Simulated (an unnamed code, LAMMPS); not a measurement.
# Molecular dynamics of liquid propylene carbonate at 300 K (117 atoms)

Wanted: a short trajectory of liquid propylene carbonate at 300 K (117 atoms) with its pair distributions.

Method: Kohn-Sham DFT, PBE+D4, PAW (set soft_2), plane waves, in the unnamed code.

## 1. The structure

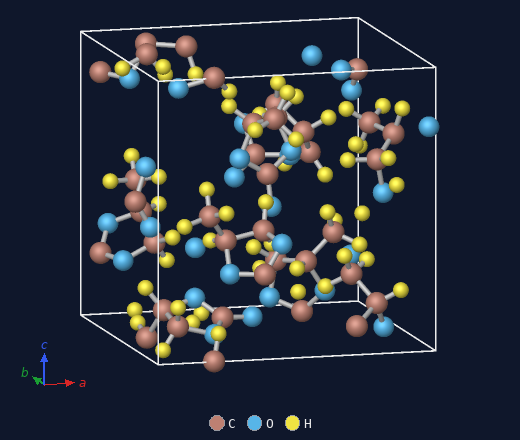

The starting structure, seen slightly off an axis (carbon pink, oxygen blue, hydrogen yellow). Bonds to atoms that aren't drawn are left out. Some periodic images of atoms are drawn too.

The cell holds 117 atoms: 36 C, 27 O and 54 H. Cell: a = 10.830 Å, b = 10.830 Å, c = 10.830 Å, α = 90.0°, β = 90.0°, γ = 90.0°. 9 propylene carbonate placed at random, at 1.2 g/cm³; overlaps pushed apart, then 10 ps at 400 K with MMFF94 bonds, angles, torsions, charges and radii (Halgren, J. Comput. Chem. 17, 490 (1996)) in harmonic and 12-6 forms. Snapshot after 20 ps at 300 K and fixed volume.

What the set-up can't give: The network of contacts between molecules at the start is that of the classical potential that made the cell. The density was typed from a rule of thumb and may lie off the real one at this temperature. Sampling is at Γ alone, for a cell whose shortest periodic width is 11 Å.

## 2. Making the structure

A classical potential supplies the starting structure, since it reaches far longer times than DFT.

This step: classical MD, MMFF94 bonds, angles, torsions, charges and radii (Halgren, J. Comput. Chem. 17, 490 (1996)) in harmonic and 12-6 forms (LAMMPS 22 Jul 2025 - Update 4).

in.lmp

```
# liquid propylene carbonate
units real
atom_style full
boundary p p p
bond_style harmonic
angle_style harmonic
dihedral_style opls
improper_style harmonic
special_bonds lj 0 0 0.5 coul 0 0 0.75
read_data data.lmp
neigh_modify delay 0 every 1 check yes one 4000
comm_modify cutoff 12.0
timestep 0.5
thermo_style custom step time temp pe press density
thermo_modify norm yes
# push overlapping molecules apart
pair_style soft 2.6
pair_coeff * * 0.0
variable a equal ramp(1,60)
fix ad all adapt 1 pair soft a * * v_a
velocity all create 400 321667 mom yes dist gaussian
fix lim all nve/limit 0.03
fix lan all langevin 400 400 50 321668 zero yes
thermo 1000
run 3000 post no
unfix ad
pair_style lj/cut/coul/long 9.0
pair_modify mix arithmetic tail yes
pair_coeff 1 1 0.0678 3.3680   # C
pair_coeff 2 2 0.0763 3.0430   # O
pair_coeff 3 3 0.0678 3.4070   # C
pair_coeff 4 4 0.0763 2.9870   # O
pair_coeff 5 5 0.0216 2.5400   # H
kspace_style pppm 1.0e-4
# [... 17 lines left out ...]
compute msd all msd com yes
thermo 5000
fix md all nvt temp 300 300 100
run 20000 post no
print "== T300: mean square displacement over the hold $(c_msd[4]:%.2f) A^2"
unfix md
uncompute msd
write_dump all custom T300.dump id type xs ys zs modify sort id
```

Command:

```
lmp -in in.lmp -log none -nocite
```

Numbers of over 12 decimals in the logs are rounded to 6 here.

Output:

```text
LAMMPS (22 Jul 2025 - Update 4)
Reading data file ...
  orthogonal box = (0 0 0) to (10.83035 10.83035 10.83035)
  117 atoms
  orthogonal box = (0 0 0) to (10.83035 10.83035 10.83035)
  117 bonds
  207 angles
  252 dihedrals
  9 impropers
   Step          Time           Temp          PotEng         Press         Density
         0   0              400            0.6569439      3019.3342      1.2010001
      1000   500            348.99199      1.6175004      14519.629      1.2010001
      2000   1000           424.39708      1.7046989      11976.148      1.2010001
      3000   1500           425.78097      1.6615654      16766.246      1.2010001
PPPM initialization ...
  G vector (1/distance) = 0.28966369
  grid = 6 6 6
  estimated relative force accuracy = 3.9556761e-05
   Step          Time           Temp          PotEng         Press         Density
      3000   1500           425.78097     -0.74756929    -1278.3354      1.2010001
      3100   1550           425.78097     -2.0413503      6144.0051      1.2010001
      3200   1600           425.78097     -2.1532284      5926.2801      1.2010001
      3300   1650           425.78097     -2.1859787      5048.6007      1.2010001
[... 2 lines left out ...]
  Energy initial, next-to-last, final =
    -0.747569286482503   -2.1858586034904  -2.18597869470582
  Force two-norm initial, final = 434.2531 6.1287697
  Iterations, force evaluations = 300 600
   Step          Time           Temp          PotEng         Press         Density
         0   0              400           -2.1859787      4727.8283      1.2010001
      1000   500            409.05186     -1.0426841      18749.23       1.2010001
      2000   1000           379.95222     -1.1483439      7162.0238      1.2010001
   Step          Time           Temp          PotEng         Press         Density
      2000   1000           379.95222     -1.1483439      7162.0238      1.2010001
[... 5 lines left out ...]
   Step          Time           Temp          PotEng         Press         Density
[... 4 lines left out ...]
   Step          Time           Temp          PotEng         Press         Density
[... 2 lines left out ...]
     25000   24000          314.19443     -1.5312762      5997.778       1.2010001
     30000   29000          312.56288     -1.5937503     -3604.6738      1.2010001
     35000   34000          273.81821     -1.4500376      1714.8143      1.2010001
     37000   36000          262.06505     -1.595907      -4186.4238      1.2010001
== T300: mean square displacement over the hold 5.98 A^2
```

The input also reads data.lmp (atoms, bonds and types; not printed here).

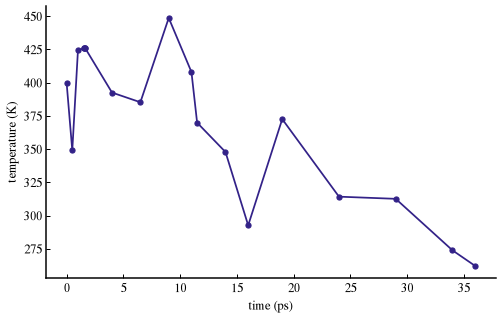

Temperature, plotted against time.

## 3. Single point at the start

The forces at the start show how far the geometry lies from a minimum of this functional.

input.yaml

```yaml
crystal:
  lattice:
    - [10.83035, 0.0, 0.0]
    - [0.0, 10.83035, 0.0]
    - [0.0, 0.0, 10.83035]
  atoms:
    - { symbol: C, position: [0.90804, 0.52597, 0.71766] }
    - { symbol: C, position: [0.95888, 0.3969, 0.69906] }
    - { symbol: C, position: [0.87672, 0.3138, 0.62648] }
    - { symbol: O, position: [0.90672, 0.34418, 0.50218] }
    - { symbol: C, position: [0.02608, 0.38839, 0.50591] }
    - { symbol: O, position: [0.08332, 0.40018, 0.41079] }
    - { symbol: O, position: [0.06768, 0.40366, 0.62301] }
    - { symbol: H, position: [0.8242, 0.52433, 0.76994] }
    - { symbol: H, position: [0.88559, 0.56971, 0.62965] }
    - { symbol: H, position: [0.974, 0.5878, 0.76243] }
    - { symbol: H, position: [0.97929, 0.35746, 0.79316] }
    - { symbol: H, position: [0.89079, 0.22056, 0.6463] }
    - { symbol: H, position: [0.77341, 0.3243, 0.62684] }
    - { symbol: C, position: [0.81203, 0.95198, 0.54314] }
    - { symbol: C, position: [0.76428, 0.86023, 0.63346] }
    - { symbol: C, position: [0.68181, 0.91786, 0.7241] }
    - { symbol: O, position: [0.56631, 0.91598, 0.66227] }
    - { symbol: C, position: [0.57829, 0.82611, 0.56792] }
    - { symbol: O, position: [0.49756, 0.79784, 0.49746] }
    - { symbol: O, position: [0.69223, 0.77773, 0.56995] }
    - { symbol: H, position: [0.86637, 0.02507, 0.58728] }
    - { symbol: H, position: [0.7356, 0.00223, 0.49778] }
    - { symbol: H, position: [0.85636, 0.91095, 0.46853] }
    - { symbol: H, position: [0.84213, 0.81652, 0.68751] }
    - { symbol: H, position: [0.67408, 0.86843, 0.80902] }
    - { symbol: H, position: [0.71496, 0.0117, 0.7409] }
    - { symbol: C, position: [0.79348, 0.5796, 0.32703] }
    - { symbol: C, position: [0.69572, 0.58387, 0.22857] }
    - { symbol: C, position: [0.62023, 0.70088, 0.21675] }
    - { symbol: O, position: [0.59973, 0.70977, 0.08465] }
    - { symbol: C, position: [0.70539, 0.66867, 0.03728] }
    - { symbol: O, position: [0.74578, 0.68589, 0.93349] }
    - { symbol: O, position: [0.76897, 0.60209, 0.11908] }
    - { symbol: H, position: [0.87239, 0.52566, 0.28905] }
    - { symbol: H, position: [0.7587, 0.53119, 0.40771] }
    - { symbol: H, position: [0.82446, 0.67292, 0.35005] }
    - { symbol: H, position: [0.63895, 0.49474, 0.22142] }
    - { symbol: H, position: [0.53584, 0.68647, 0.26842] }
    - { symbol: H, position: [0.66646, 0.78863, 0.24678] }
    - { symbol: C, position: [0.32989, 0.81798, 0.9633] }
    - { symbol: C, position: [0.20308, 0.88398, 0.96793] }
    - { symbol: C, position: [0.20605, 0.01737, 0.99902] }
    - { symbol: O, position: [0.08692, 0.05097, 0.96187] }
    - { symbol: C, position: [0.06581, 0.98148, 0.8569] }
    - { symbol: O, position: [0.97826, 0.01009, 0.78983] }
    - { symbol: O, position: [0.14517, 0.88815, 0.84633] }
    - { symbol: H, position: [0.32551, 0.72452, 0.00557] }
    - { symbol: H, position: [0.39997, 0.87449, 0.0093] }
    - { symbol: H, position: [0.35636, 0.79357, 0.86825] }
    - { symbol: H, position: [0.14976, 0.8384, 0.03858] }
    - { symbol: H, position: [0.2252, 0.02788, 0.09359] }
    - { symbol: H, position: [0.27504, 0.06791, 0.93873] }
    - { symbol: C, position: [0.12373, 0.7347, 0.51823] }
    - { symbol: C, position: [0.1593, 0.7901, 0.3949] }
    - { symbol: C, position: [0.17806, 0.68547, 0.30162] }
    - { symbol: O, position: [0.06167, 0.67242, 0.2465] }
    - { symbol: C, position: [0.01274, 0.78885, 0.25553] }
    - { symbol: O, position: [0.92393, 0.8254, 0.19691] }
    - { symbol: O, position: [0.05906, 0.85864, 0.34542] }
    - { symbol: H, position: [0.12859, 0.80239, 0.58965] }
    - { symbol: H, position: [0.1853, 0.65504, 0.53889] }
    - { symbol: H, position: [0.0246, 0.70563, 0.52237] }
    - { symbol: H, position: [0.23994, 0.85091, 0.40638] }
    - { symbol: H, position: [0.23328, 0.7233, 0.23035] }
    - { symbol: H, position: [0.21745, 0.59257, 0.33402] }
    - { symbol: C, position: [0.74796, 0.18493, 0.25161] }
    - { symbol: C, position: [0.81771, 0.10808, 0.15881] }
    - { symbol: C, position: [0.72335, 0.02724, 0.09604] }
    - { symbol: O, position: [0.68547, 0.09301, 0.98941] }
    - { symbol: C, position: [0.76778, 0.18338, 0.97246] }
    - { symbol: O, position: [0.76796, 0.25517, 0.88599] }
    - { symbol: O, position: [0.86276, 0.18014, 0.05983] }
    - { symbol: H, position: [0.82031, 0.24514, 0.2891] }
    - { symbol: H, position: [0.70731, 0.12943, 0.32689] }
    - { symbol: H, position: [0.66965, 0.23935, 0.2023] }
    - { symbol: H, position: [0.8935, 0.06849, 0.20735] }
    - { symbol: H, position: [0.77042, 0.95149, 0.05258] }
    - { symbol: H, position: [0.64294, 0.98591, 0.13703] }
    [... 33 atom lines left out ...]
    - { symbol: H, position: [0.10045, 0.62364, 0.03404] }
    - { symbol: H, position: [0.01178, 0.50411, 0.95639] }
    - { symbol: H, position: [0.17187, 0.5249, 0.9232] }
    - { symbol: H, position: [0.0827, 0.46034, 0.18629] }
    - { symbol: H, position: [0.14219, 0.2526, 0.14968] }
    - { symbol: H, position: [0.09683, 0.28378, 0.99648] }
kpoints:
  mp_grid: { grid: [1, 1, 1] }
hamiltonian:
  xc: pbe
  dispersion: d4
scf:
  occupations: { method: gaussian, width: 0.05 }
output:
  forces: true
```

Command:

```
dft run input.yaml --threads 4 --pin off --max-ram 8192MiB --backend cpu --events-out ev --progress --plain --runs-dir out
```

Output:

```text
Engine: dft, aarch64-unknown-linux-gnu
Pseudopotentials: kind: paw
Pseudopotential: C, paw, valence charge 4, recommended cutoff 420 eV (normal), C.paw
Pseudopotential: O, paw, valence charge 6, recommended cutoff 420 eV (normal), O.paw
Pseudopotential: H, paw, valence charge 1, recommended cutoff 420 eV (normal), H.paw
[... 5 lines on functional and potentials left out ...]
Crystal: 117 atoms, lattice volume = 1270.362 Å³
Basis set: ecut = 420 eV, 24837 PW (Γ), exchange–correlation on 150×150×150 points (8 copies of the dense FFT grid, shifted against one another)
Bands: 297, of which v1, the nominal top of the filled ones, is band 180 counted from 1 (179 counted from 0)
Symmetry: 1 space group operations
Space group: P1 (ITA 1), of the structure as read, at distance tolerance 1.1e-4 Å
k-points: 1
[... 7 lines on functional and potentials left out ...]
Initial density: superposition of atomic densities (neutral atoms: chi_scale 0, normalization atom), corrected by the library's trained network
Initial wavefunctions: pseudopotential atomic-orbital guess
Functional: x = pbe(κ = 0.804, μ = 0.219515), c = pbe(β = 0.066725)
SCF iter   1: F=—  HF=-25205.508702 eV  |F-HF|=—  |Δ(HF+E_count)|=         —  Δρ=5.57e-3  dr2=3.66e-1  ethr=1.77e-3  ⟨swp⟩=6.0  Hψ=1346  notcnv=0  defer=19
preconditioner: auto → Resta (q_TF=auto, 2.211 Å⁻¹)  ε∞=2.4  [insulator: Δε(μ)=5.071 eV  Ē_g=16.876 eV  σ=0.050 eV  W_gap=1.00  n_scr=250 (ndim 8)  ℏωp=19.8 eV  f_vac=0.269  D(μ)=0.00/eV (n_scr^D=0)  ε∞_Penn≈2.4]
SCF iter   2: F=—  HF=-25205.456161 eV  |F-HF|=—  |Δ(HF+E_count)|=   5.25e-2  Δρ=3.03e-3  dr2=7.84e-2  ethr=1.02e-4  ⟨swp⟩=2.0  Hψ=429  notcnv=0  defer=108
SCF iter   3: F=—  HF=-25205.456034 eV  |F-HF|=—  |Δ(HF+E_count)|=   1.27e-4  Δρ=1.40e-3  dr2=2.56e-2  ethr=2.18e-5  ⟨swp⟩=2.0  Hψ=360  notcnv=0  defer=19
automatic band count: iteration 3 solves 208 bands in place of 297: the levels show a gap, and the empty bands left out lie too high to hold charge; the band table lists the bands solved (type scf.n_extra_bands for more)
SCF iter   4: F=—  HF=-25205.455231 eV  |F-HF|=—  |Δ(HF+E_count)|=   8.03e-4  Δρ=3.92e-4  dr2=2.39e-3  ethr=7.10e-6  ⟨swp⟩=2.0  Hψ=357  notcnv=0  defer=19
SCF iter   5: F=—  HF=-25205.455117 eV  |F-HF|=—  |Δ(HF+E_count)|=   1.14e-4  Δρ=1.76e-4  dr2=4.57e-4  ethr=6.64e-7  ⟨swp⟩=2.0  Hψ=349  notcnv=0  defer=19
SCF iter   6: F=—  HF=-25205.455076 eV  |F-HF|=—  |Δ(HF+E_count)|=   4.11e-5  Δρ=1.08e-4  dr2=1.35e-4  ethr=1.27e-7  ⟨swp⟩=2.0  Hψ=367  notcnv=0  defer=19
SCF iter   7: F=—  HF=-25205.455054 eV  |F-HF|=—  |Δ(HF+E_count)|=   2.17e-5  Δρ=2.89e-5  dr2=8.67e-6  ethr=3.75e-8  ⟨swp⟩=2.0  Hψ=367  notcnv=0  defer=19
SCF iter   8: F=—  HF=-25205.453522 eV  |F-HF|=—  |Δ(HF+E_count)|=   1.53e-3  Δρ=1.53e-5  dr2=2.52e-6  ethr=2.41e-9  ⟨swp⟩=2.0  Hψ=381  notcnv=0  defer=19
SCF iter   9: F=—  HF=-25205.453521 eV  |F-HF|=—  |Δ(HF+E_count)|=   3.11e-7  Δρ=4.46e-6  dr2=2.17e-7  ethr=6.99e-10  ⟨swp⟩=2.0  Hψ=362  notcnv=0  defer=19
SCF iter  10: F=-25205.453521 eV  HF=-25205.453521 eV  |F-HF|=2.12e-9  |Δ(HF+E_count)|=   6.05e-8  Δρ=1.74e-6  dr2=3.48e-8  ethr=2.78e-11  ⟨swp⟩=4.0  Hψ=725  notcnv=0
SCF 1 converged in 10 iterations: F = -25205.453521 eV  dr2 = 3.48e-8
  greatest PAW one-centre occupation: 0.878 electrons in one spin orbital (limit 2), on the O atom at site 18 (counted from 0), in its partial waves of l = 0
SCF converged after 10 iterations
Free energy (F): -25205.453521 eV
Harris-Foulkes:  -25205.453521 eV  (|F-HF|=2.12e-9)
Internal energy: -25205.453521 eV  (E = F + TS)
E sigma→0 (E₀):  -25205.453521 eV
Fermi energy:    1.431916 eV
--- Per-component energies (eV) ---
  E_band       = -3087.307741
  E_kinetic    = 8771.562605
  E_local      = -30678.355776  (includes V_loc(G=0)·N_el)
  E_nonlocal   = 2369.347810
  E_hartree    = 11495.698158
  E_xc         = -4192.130614
  E_vxc        = -5288.120252  (∫ρ·V_xc dr)
  E_paw        = -7879.374442  (= ΣΔE_a)
  E_vpaw       = -1253.126726  (= ΣTr[D̂ρ^β])
  E_aug_tail   = -0.007377  (compensation charges beyond the density's cutoff)
  E_ewald      = -5086.445223
  E_disp       = -5.748661  (pairwise vdW)
  E_smearing   = -0.000000  (= −TS)
  E_closure    = -0.000000  (closes the sum)
  Σ components = -25205.453521   (vs F -25205.453521, Δ=0.00e0)
--- Forces (eV/Å), atoms counted from 1 ---
  atom   1  C      0.48816246     0.30305773    -0.58210973
  atom   2  C     -0.71023587     0.70733727     2.35320979
  atom   3  C     -2.66581031     0.96077390    -0.56028340
  atom   4  O      1.44776259     0.22679105    -0.10953952
  atom   5  C     -0.35535879    -1.04386948    -1.25320693
  atom   6  O      0.53098443     0.52086188     0.34602391
  atom   7  O      0.09173661    -0.08719565    -0.70569961
  atom   8  H     -0.54324672    -0.04185360     0.63488411
  atom   9  H     -0.10462552    -0.03856473    -0.33575160
  atom  10  H      0.11868544    -0.08683071     0.21277148
  atom  11  H      0.22379281     0.08062051    -0.99962227
  atom  12  H      0.75664444    -2.04319674     0.18557821
  atom  13  H      0.89754893     0.45131348     0.78757841
  atom  14  C     -0.79795696     2.04555664     0.36172309
[...]
atom 116  H     -0.36011478    -1.25955846     1.27991580
  atom 117  H      0.05267653    -0.24040202    -0.26333393
  max |Σ_I F_I| component: 1.51e-4 eV/Å
```

Elapsed: 8.7 s, on 4 threads of Arm Neoverse V2, shared host; peak memory 1.3 GiB; 33 s of CPU time.

Read from the output:

| Quantity | Value |
| --- | --- |
| free energy | -25205.4535 eV |
| free energy per atom | -215.4312 eV/atom |
| SCF cycles | 10 |
| r.m.s. force component | 0.9687 eV/Å |
| longest force | 3.996 eV/Å |
| Fermi energy | 1.432 eV |

The r.m.s. force component of 0.97 eV/Å sets the starting point.

Length of the force by element:

```
element  coordination  atoms  mean length of the force (eV/Å)  spread  least  most
      C           all     36                             2.18   0.907  0.619  4.00
      H           all     54                            0.969   0.545  0.140  2.67
      O           all     27                             1.39   0.609  0.285  2.56
```

(Continued in part 2 of 3.)

[Logs are printed without paths, hosts, clocks, repeated set-up lines and the standing remarks that a program may print on its own settings, such as how far it seeks lower states.]

[Hosts, paths, dates, database ids (printed as entryN), source tags and the programs' standing remarks are cut or masked in the printed files.]

[The MMFF94 radii named for the starting cell were scaled by 0.96; in molecules described by MMFF94, hydrogen bound to N, O or S took a small fixed 12-6 site in their place.]
